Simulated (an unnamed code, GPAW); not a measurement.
**Accuracy in the optics of YFeS3 (model structure)**

How far do the settings move the optical read-outs of YFeS3 (model structure)? The structure is a model built here, which may or may not match a known phase. It was built so: All La replaced by Y and O replaced by S in the Pm-3m structure of LaFeO3. The cell is first relaxed with the unnamed code.

Calculated with GPAW 26.7.0; DFT, RPBE, plane-wave PAW (GPAW data sets), scalar-relativistic, RPA, optical limit.

### 1. The structure

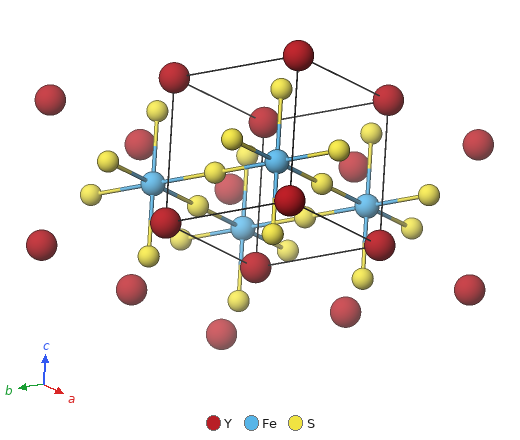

Start, viewed from a free direction; yttrium red, iron blue, sulfur yellow. 2×2×1 cells are drawn. Some periodic images of atoms are drawn too.

### 2. Relaxation

Spectra hang on bond lengths, so the cell is first brought to its minimum.

This step: DFT, RPBE, plane-wave PAW, default files, scalar-relativistic, relaxation (unnamed code).

input.yaml

```yaml
crystal:
  lattice:
    - [4.54195531, 0.0, 0.0]
    - [0.0, 4.54195531, 0.0]
    - [0.0, 0.0, 4.54195531]
  atoms:
    - { symbol: "Y", position: [0.0, 0.0, 0.0] }
    - { symbol: Fe, position: [0.5, 0.5, 0.5], spin: 3.0 }
    - { symbol: S, position: [0.5, 0.0, 0.5] }
    - { symbol: S, position: [0.0, 0.5, 0.5] }
    - { symbol: S, position: [0.5, 0.5, 0.0] }
magnetization:
  spin_polarized: true
kpoints:
  mp_grid: { grid: [5, 5, 5] }
scf:
  occupations: { method: fermi_dirac, width: 0.05 }
hamiltonian:
  xc: rpbe
output:
  forces: true
  stress: true
relax:
  f_tol: 0.02
  max_steps: 50
  cell: {}
```

The run is started by

```
$ dft run input.yaml --threads 1 --pin off --max-ram 4096MiB --backend cpu --events-out ev --progress --plain --runs-dir out
```

Numbers of over 12 decimals in the logs are rounded to 6 here.

The program printed:

```text
Engine: dft, aarch64-unknown-linux-gnu
Pseudopotentials: kind: paw
Pseudopotential: Y, paw, valence charge 11, recommended cutoff 420 eV (normal), Y.paw
Pseudopotential: Fe, paw, valence charge 16, recommended cutoff 420 eV (normal), Fe.paw
Pseudopotential: S, paw, valence charge 6, recommended cutoff 420 eV (normal), S.paw
Functional definition: RPBE
[...]
cell:  # Å, volume = 94.7133 Å³
    - [4.558307, 0, 0]
    - [0, 4.558307, 0]
    - [0, 0, 4.558307]
  atoms:
    - { symbol: Y, position: [0, 0, 0] }
    - { symbol: Fe, position: [0.5, 0.5, 0.5] }
    - { symbol: S, position: [0.5, 0, 0.5] }
    - { symbol: S, position: [0, 0.5, 0.5] }
    - { symbol: S, position: [0.5, 0.5, 0] }
[key lines of the parts left out:]
SCF converged after 10 iterations
Magnetization: 2.2717 μB (23.6359 up, 21.3641 down)
Free energy (F): -11060.936955 eV
Fermi energy:    10.312870 eV
P = ⅓ Tr σ = 0.0138 GPa (0.138 kbar)
```

Wall time 17 s (1 thread of Arm Neoverse V2, shared host); peak memory 0.39 GiB.

Relaxation path:

```
step  energy less that of the first step (eV)  largest force component (eV/Å)  pressure (GPa)  volume (Å³)
   1                                   0.0000                          0.0000            0.89        93.70
   2                                  -0.0025                          0.0000            0.25        94.43
   3                                  -0.0027                          0.0000            0.01        94.71
  4*                                  -0.0028                          0.0000            0.01        94.71
```

Relaxation steps marked * repeat the geometry before them on a plane-wave basis chosen anew for their cell, so energy and pressure can jump there.

Forces are held to the 48 operations that the run works with; a distortion that breaks them can't arise in this run.

| conventional cell, symmetrised | before | after | change |
| --- | --- | --- | --- |
| a (Å) | 4.542 | 4.558 | +0.4 % |
| b (Å) | 4.542 | 4.558 | +0.4 % |
| c (Å) | 4.542 | 4.558 | +0.4 % |
| volume (Å³/atom) | 18.74 | 18.94 | +1.1 % |

The relaxed structure:

```xyz
5
Lattice="4.5583 0.0000 0.0000 0.0000 4.5583 0.0000 0.0000 0.0000 4.5583" Properties=species:S:1:pos:R:3 pbc="T T T"
Y     0.0000    0.0000    0.0000
Fe    2.2792    2.2792    2.2792
S     2.2792    0.0000    2.2792
S     0.0000    2.2792    2.2792
S     2.2792    2.2792    0.0000
```

The relaxation ends with a pressure of 0.01 GPa.

### 3. Ground state

First the ground state: is it a metal or has it a gap?

This step: DFT, RPBE, plane-wave PAW (GPAW data sets), scalar-relativistic, ground state (GPAW 26.7.0).

gs.py

```python
from ase import Atoms
from ase.dft.bandgap import bandgap
from gpaw import GPAW, PW, FermiDirac

atoms = Atoms(['Y', 'Fe', 'S', 'S', 'S'],
              cell=[[4.55830719, 0.00000000, 0.00000000],
                    [0.00000000, 4.55830719, 0.00000000],
                    [0.00000000, 0.00000000, 4.55830719]],
              scaled_positions=[[0.00000000, 0.00000000, 0.00000000],
                                [0.50000000, 0.50000000, 0.50000000],
                                [0.50000000, 0.00000000, 0.50000000],
                                [0.00000000, 0.50000000, 0.50000000],
                                [0.50000000, 0.50000000, 1.00000000]],
              pbc=[True, True, True])
atoms.set_initial_magnetic_moments([0.0, 3.0, 0.0, 0.0, 0.0])
atoms.calc = GPAW(mode=PW(450), xc='RPBE', kpts={'size': (5, 5, 5), 'gamma': True},
                  occupations=FermiDirac(0.05), maxiter=150, txt='gs.txt')
print('energy (eV)', atoms.get_potential_energy())
print('Fermi level (eV)', atoms.calc.get_fermi_level())
print('valence electrons', atoms.calc.get_number_of_electrons())
print('gap (eV)', bandgap(atoms.calc, output=None)[0])
print('direct gap (eV)', bandgap(atoms.calc, direct=True, output=None)[0])
print('moments', atoms.get_magnetic_moments().round(3).tolist())
atoms.calc.write('gs.gpw')
```

The run is started by

```
$ OMP_NUM_THREADS=1 python gs.py
```

The program printed:

```text
__  _  _
 | _ |_)|_||  |
 |__||  | ||/\| - 26.7.0

Versions:
  Python: 3.12.14
  ASE:    3.29.0
  Numpy:  2.5.5
  Scipy:  1.18.1
  Libxc:  7.0.0

Input parameters:
  mode=PW(ecut=450.000000),
  kpts=MonkhorstPack(size=(5, 5, 5), gamma=True),
  maxiter=150,
  occupations=Occupations(name='fermi-dirac', width=0.05, fixmagmom=False),
  xc=XC(name='RPBE')

Diagonalizing LCAO Hamiltonian
Converting LCAO to pw mode
[...]
|         14 |         5.780 |     1.000 |         6.638 |     1.000 |
[...]
|         26 |         9.255 |     0.000 |         9.456 |     0.000 |
|         27 |        12.934 |     0.000 |        13.355 |     0.000 |

No gap
No difference between direct/indirect transitions

--- standard output ---
energy (eV) -27.820364
Fermi level (eV) 7.869960
valence electrons 37.0
gap (eV) 0.0
direct gap (eV) 0.0
moments [0.012, 2.096, 0.009, 0.009, 0.009]
[key lines of the parts left out:]
Converged in 15 steps
Free energy:     -27.836731
dipole moment: (-31.711535, -31.711535, -31.711535)  # |e|*Ang
```

Read-outs, printed or worked out from the files:

| Item | Value |
| --- | --- |
| energy | -27.82 eV |
| Fermi energy | 7.870 eV |
| electrons | 37 |
| site moments | 0.012, 2.096, 0.009, 0.009, 0.009 μB |

There are states at the Fermi level within the smearing, so the occupations stay smeared and the carriers get a Drude term.

### 4. Bands for the response

At the fixed density, many empty bands are solved on the mesh of the response, since the spectrum sums over them.

This step: DFT, RPBE, plane-wave PAW (GPAW data sets), scalar-relativistic, bands at fixed density (GPAW 26.7.0).

nscf.py

```python
from ase.dft.bandgap import bandgap
from gpaw import GPAW, FermiDirac

calc = GPAW('gs.gpw').fixed_density(kpts={'size': (8, 8, 8), 'gamma': True}, nbands=57, convergence={'bands': 51},
                                    occupations=FermiDirac(0.05), txt='nscf.txt')
print('gap (eV)', bandgap(calc, output=None)[0])
print('direct gap (eV)', bandgap(calc, direct=True, output=None)[0])
print('top band over the Fermi level (eV)', min(calc.get_eigenvalues(kpt=k)[50] for k in range(len(calc.get_ibz_k_points()))) - calc.get_fermi_level())
calc.write('full.gpw', mode='all')
```

The run is started by

```
$ OMP_NUM_THREADS=1 python nscf.py
```

The program printed:

```text
Diagonalizing LCAO Hamiltonian
Converting LCAO to pw mode
convergence criteria:
- Maximum integral of absolute [eigenst]ate change: 4e-08 eV^2 / valence electron
maximum number of iterations: 150

SCF iterations
|iter     |      energy | eigst |  dens |  magmom |
|iter:   1||             | +3.06 |       |  +2.2789|
|iter:   2||             | +1.93 |       |  +2.2789|
|iter:   3||             | +0.97 |       |  +2.2789|
[...]
|iter:  14||             | -6.86 |       |  +2.2789|
|iter:  15||             | -7.25 |       |  +2.2789|
|iter:  16||             | -7.58c|       |  +2.2789|
SCF steps: 16
  __  _  _
 | _ |_)|_||  |
 |__||  | ||/\| - 26.7.0

Versions:
  Python: 3.12.14
  ASE:    3.29.0
  Numpy:  2.5.5
  Scipy:  1.18.1
  Libxc:  7.0.0

Input parameters:
  mode=PW(ecut=450.000000),
  convergence={'bands': 51},
  gpts=array([24, 24, 24]),
  kpts=MonkhorstPack(size=(8, 8, 8), gamma=True),
  maxiter=150,
  nbands=57,
  occupations=Occupations(name='fermi-dirac', width=0.05, fixmagmom=False),
  parallel={},
  xc=XC(name='RPBE')

--- standard output ---
gap (eV) 0.0
direct gap (eV) 0.0
top band over the Fermi level (eV) 18.043484
```

### 5. Dielectric function, RPA

Local fields let the induced charge screen the field inside the cell, which as a rule lowers ε, most along directions where the density is uneven.

This step: DFT, RPBE, plane-wave PAW (GPAW data sets), scalar-relativistic, RPA, optical limit (GPAW 26.7.0).

df.py

```python
from gpaw.response.df import DielectricFunction

df = DielectricFunction('full.gpw', frequencies={'type': 'nonlinear', 'domega0': 0.03, 'omega2': 8},
                        ecut=50,
                        eta=0.2,
                        nbands=51,
                        rate=0.05,
                        txt='df.txt')
for direction in ['x']:
    df.get_dielectric_function(xc='RPA', direction=direction, filename=f'df_{direction}.csv')
```

The run is started by

```
$ OMP_NUM_THREADS=1 python df.py
```

The program printed:

```text
Using integrator: PointIntegrator
NonLinearFrequencyDescriptor(from 0.000 to 65.392 eV, 498 points)
Nonperiodic BCs:  [False False False]
Using integrator: PointIntegrator
NonLinearFrequencyDescriptor(from 0.000 to 65.392 eV, 498 points)
Nonperiodic BCs:  [False False False]
Using integrator: PointIntegrator

Calculating chi0 body with:
    Ground state adapter containing:
    Number of spins: 2
    Number of kpoints: 512
    Number of irreducible kpoints: 35
    Number of completely occupied states: 13
    Number of partially occupied states: 21

[...]
Integral kind: spectral function wings

Calculating drude chi0 with:
    Number of frequency points:498
    Plasma frequency decay rate: 0.05 eV

    Ground state adapter containing:
    Number of spins: 2
    Number of kpoints: 512
    Number of irreducible kpoints: 35
    Number of completely occupied states: 13
    Number of partially occupied states: 21

Symmetries of q_c:
    Direct symmetries (Uq -> q): 48
    Indirect symmetries (TUq -> q): 0
In total 48 allowed symmetries.

35 groups of equivalent kpoints. 93.1640625% reduction.

Integral kind: intraband
Plasma frequency:
[[3.1+0.j 0. +0.j 0. +0.j]
 [0. +0.j 3.1+0.j 0. +0.j]
 [0. +0.j 0. +0.j 3.1+0.j]]
```

The Im ε, E ∥ x has structure finer than the step of the table below, so its rows give means over 2 eV, whole bins alone (the curve runs from 0.305 to 17.9 eV). Peaks (eV: height): 2.9: 11.1, 6.9: 4.26.

Sum at mesh points, not converged in k. Im ε, E ∥ x against photon energy; means over each step:

| photon energy (eV) | Im ε, E ∥ x |
| --- | --- |
| 2 | 8.48 |
| 4 | 7.14 |
| 6 | 3.68 |
| 8 | 3.70 |
| 10 | 3.44 |
| 12 | 1.85 |
| 14 | 1.15 |
| 16 | 0.965 |

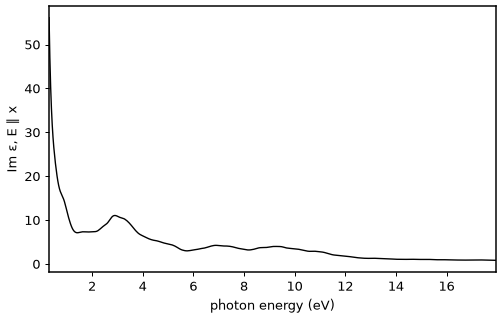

Im ε, E ∥ x against photon energy.

### 6. Broadening, 0.02 eV

Only the lines' width or shape changes, not the transitions.

df.py: that of step 5 with these lines changed.

```diff
@@ -4,3 +4,3 @@
                         ecut=50,
-                        eta=0.2,
+                        eta=0.02,
                         nbands=51,
```

The run is started by

```
$ OMP_NUM_THREADS=1 python df.py
```

The program printed:

```text
Using integrator: PointIntegrator
NonLinearFrequencyDescriptor(from 0.000 to 65.392 eV, 498 points)
Nonperiodic BCs:  [False False False]
Using integrator: PointIntegrator
NonLinearFrequencyDescriptor(from 0.000 to 65.392 eV, 498 points)
Nonperiodic BCs:  [False False False]
Using integrator: PointIntegrator

Calculating chi0 body with:
    Ground state adapter containing:
    Number of spins: 2
    Number of kpoints: 512
    Number of irreducible kpoints: 35
    Number of completely occupied states: 13
    Number of partially occupied states: 21

[...]
Integral kind: spectral function wings

Calculating drude chi0 with:
    Number of frequency points:498
    Plasma frequency decay rate: 0.05 eV

    Ground state adapter containing:
    Number of spins: 2
    Number of kpoints: 512
    Number of irreducible kpoints: 35
    Number of completely occupied states: 13
    Number of partially occupied states: 21

Symmetries of q_c:
    Direct symmetries (Uq -> q): 48
    Indirect symmetries (TUq -> q): 0
In total 48 allowed symmetries.

35 groups of equivalent kpoints. 93.1640625% reduction.

Integral kind: intraband
Plasma frequency:
[[3.1+0.j 0. +0.j 0. +0.j]
 [0. +0.j 3.1+0.j 0. +0.j]
 [0. +0.j 0. +0.j 3.1+0.j]]
```

The Im ε has structure finer than the step of the table below, so its rows give means over 1 eV, whole bins alone (the curve runs from 0.305 to 17.9 eV). Peaks (eV: height): base run 2.9: 11.1, 6.9: 4.26; broadening, 0.02 eV 0.5: 46.7, 0.9: 33.9, 1.1: 14.0, 2.8: 15.4.

The runs together. Table of Im ε by photon energy; means over each step:

| photon energy (eV) | base run | broadening, 0.02 eV |
| --- | --- | --- |
| 1 | 13.0 | 13.8 |
| 2 | 7.59 | 7.68 |
| 3 | 10.2 | 11.6 |
| 4 | 6.69 | 6.62 |
| 5 | 4.52 | 4.60 |
| 6 | 3.28 | 2.92 |
| 7 | 4.10 | 4.36 |
| 8 | 3.47 | 3.34 |
| 9 | 3.86 | 4.14 |
| 10 | 3.44 | 3.53 |
| 11 | 2.69 | 2.76 |
| 12 | 1.78 | 1.71 |
| 13 | 1.31 | 1.25 |
| 14 | 1.12 | 1.06 |
| 15 | 1.05 | 1.06 |
| 16 | 0.958 | 0.939 |
| 17 | 0.912 | 0.914 |

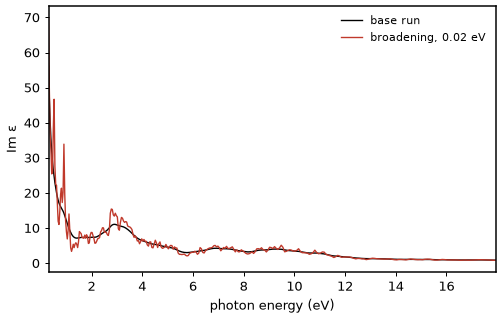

Im ε against photon energy.

### 7. Another setting tried

In this try the input is made faulty on purpose, to show what that does.

df.py: that of step 6 with these lines changed.

```diff
@@ -4,3 +4,3 @@
                         ecut=50,
-                        eta=0.02,
+                        eta=0.005,
                         nbands=51,
```

The run is started by

```
$ OMP_NUM_THREADS=1 python df.py
```

The program printed:

```text
Using integrator: PointIntegrator
NonLinearFrequencyDescriptor(from 0.000 to 65.392 eV, 498 points)
Nonperiodic BCs:  [False False False]
Using integrator: PointIntegrator
NonLinearFrequencyDescriptor(from 0.000 to 65.392 eV, 498 points)
Nonperiodic BCs:  [False False False]
Using integrator: PointIntegrator

Calculating chi0 body with:
    Ground state adapter containing:
    Number of spins: 2
    Number of kpoints: 512
    Number of irreducible kpoints: 35
    Number of completely occupied states: 13
    Number of partially occupied states: 21

    Linear response parametrization:
    q_c: [0.0, 0.0, 0.0]
    Number of frequency points: 498
    Planewave cutoff: 50.0
    Number of bands: 51
    Number of planewaves: 81
    Broadening (eta): 0.005

Integrating chi0 body.

Symmetries of q_c:
    Direct symmetries (Uq -> q): 48
    Indirect symmetries (TUq -> q): 0
In total 48 allowed symmetries.

35 groups of equivalent kpoints. 93.1640625% reduction.

Integral kind: spectral function

Calculating chi0 optical extensions with:
    Ground state adapter containing:
    Number of spins: 2
    Number of kpoints: 512
    Number of irreducible kpoints: 35
    Number of completely occupied states: 13
    Number of partially occupied states: 21

    Linear response parametrization:
    Number of frequency points: 498
    Planewave cutoff: 50.0
    Number of bands: 51
    Number of planewaves: 81
    Broadening (eta): 0.005
Integrating chi0 head and wings.

Symmetries of q_c:
    Direct symmetries (Uq -> q): 48
    Indirect symmetries (TUq -> q): 0
In total 48 allowed symmetries.

35 groups of equivalent kpoints. 93.1640625% reduction.

Integral kind: spectral function wings

Calculating drude chi0 with:
    Number of frequency points:498
    Plasma frequency decay rate: 0.05 eV

    Ground state adapter containing:
    Number of spins: 2
    Number of kpoints: 512
    Number of irreducible kpoints: 35
    Number of completely occupied states: 13
    Number of partially occupied states: 21

Symmetries of q_c:
    Direct symmetries (Uq -> q): 48
    Indirect symmetries (TUq -> q): 0
In total 48 allowed symmetries.

35 groups of equivalent kpoints. 93.1640625% reduction.

Integral kind: intraband
Plasma frequency:
[[3.1+0.j 0. +0.j 0. +0.j]
 [0. +0.j 3.1+0.j 0. +0.j]
 [0. +0.j 0. +0.j 3.1+0.j]]
```

The run finished. A setting was moved off its sound value on purpose, so it serves as a test and not as the result.

The fault put into the input: a broadening far under the mesh's level spacing.

The cure is to go back to the base run's input.

The Im ε has structure finer than the step of the table below, so its rows give means over 1 eV, whole bins alone (the curve runs from 0.305 to 17.9 eV). Peaks (eV: height): sound run 2.9: 11.1, 6.9: 4.26; this run 0.5: 67.5, 0.8: 25.2, 0.9: 53.9, 1.1: 20.1, 2.7: 16.5.

The runs together. Im ε against photon energy; means over each step:

```
photon energy (eV)  sound run  this run
                 1       13.0      14.0
                 2       7.59      7.73
                 3       10.2      11.7
                 4       6.69      6.59
                 5       4.52      4.61
                 6       3.28      2.88
                 7       4.10      4.39
                 8       3.47      3.32
                 9       3.86      4.17
                10       3.44      3.53
                11       2.69      2.76
                12       1.78      1.70
                13       1.31      1.24
                14       1.12      1.06
                15       1.05      1.06
                16      0.958     0.937
                17      0.912     0.914
```

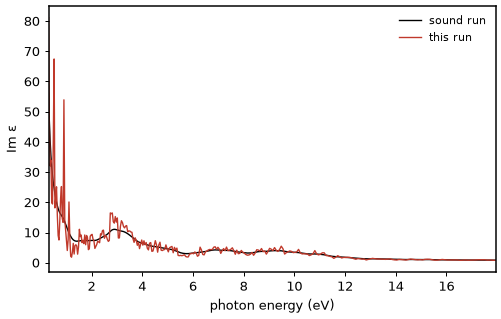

Im ε, plotted against photon energy.

### 8. Local-field cutoff, 100 eV

The size of the dielectric matrix is changed.

df.py: that of step 7 with these lines changed.

```diff
@@ -3,4 +3,4 @@
 df = DielectricFunction('full.gpw', frequencies={'type': 'nonlinear', 'domega0': 0.03, 'omega2': 8},
-                        ecut=50,
-                        eta=0.005,
+                        ecut=100,
+                        eta=0.2,
                         nbands=51,
```

The run is started by

```
$ OMP_NUM_THREADS=1 python df.py
```

The program printed:

```text
Using integrator: PointIntegrator
NonLinearFrequencyDescriptor(from 0.000 to 65.392 eV, 498 points)
Nonperiodic BCs:  [False False False]
Using integrator: PointIntegrator
NonLinearFrequencyDescriptor(from 0.000 to 65.392 eV, 498 points)
Nonperiodic BCs:  [False False False]
Using integrator: PointIntegrator

Calculating chi0 body with:
    Ground state adapter containing:
    Number of spins: 2
    Number of kpoints: 512
    Number of irreducible kpoints: 35
    Number of completely occupied states: 13
    Number of partially occupied states: 21

[...]
Integral kind: spectral function wings

Calculating drude chi0 with:
    Number of frequency points:498
    Plasma frequency decay rate: 0.05 eV

    Ground state adapter containing:
    Number of spins: 2
    Number of kpoints: 512
    Number of irreducible kpoints: 35
    Number of completely occupied states: 13
    Number of partially occupied states: 21

Symmetries of q_c:
    Direct symmetries (Uq -> q): 48
    Indirect symmetries (TUq -> q): 0
In total 48 allowed symmetries.

35 groups of equivalent kpoints. 93.1640625% reduction.

Integral kind: intraband
Plasma frequency:
[[3.1+0.j 0. +0.j 0. +0.j]
 [0. +0.j 3.1+0.j 0. +0.j]
 [0. +0.j 0. +0.j 3.1+0.j]]
```

(Continued in part 2 of 2.)

[Machine, clock and banner lines and Python warnings are left out of the logs.]

[Logs are printed without paths, hosts, clocks, repeated set-up lines and the standing remarks that a program may print on its own settings, such as how far it seeks lower states.]

[Hosts, paths, dates, database ids (printed as entryN), source tags and the programs' standing remarks are cut or masked in the printed files.]
